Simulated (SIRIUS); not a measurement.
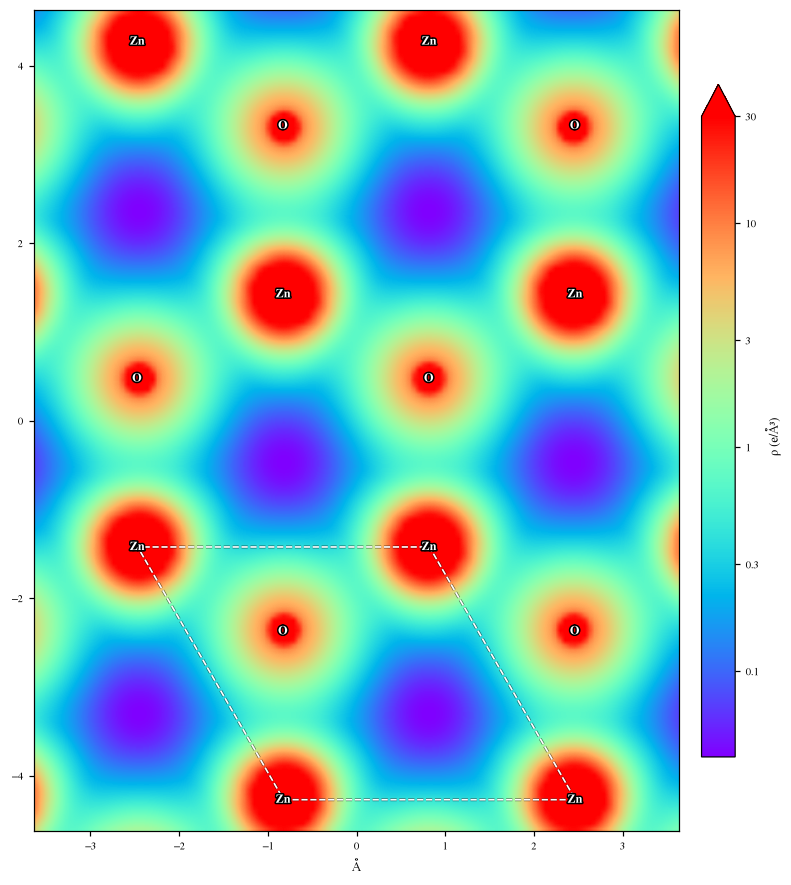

ZnO. Total electron density on the (001) plane of the conventional cell.

Space group P6₃/mmc; a structure from a database of computed crystals, not necessarily the ambient phase.

All numbers below come from Kohn-Sham DFT of a periodic cell, PBEsol, all-electron FP-LAPW (SIRIUS).

The calculation treats all electrons.

What does the map show?

Atoms in the plane: Zn and O. Zn–O (1.90 Å): ρ is about 0.71 e/Å³ halfway. Between the atoms the lowest density in this plane is 0.04 e/Å³.

Cost: the PBEsol single point behind this (4 atoms in its input) took 19 min of wall time on one thread of Arm Neoverse V1. The host was shared with other jobs, which can slow a run.
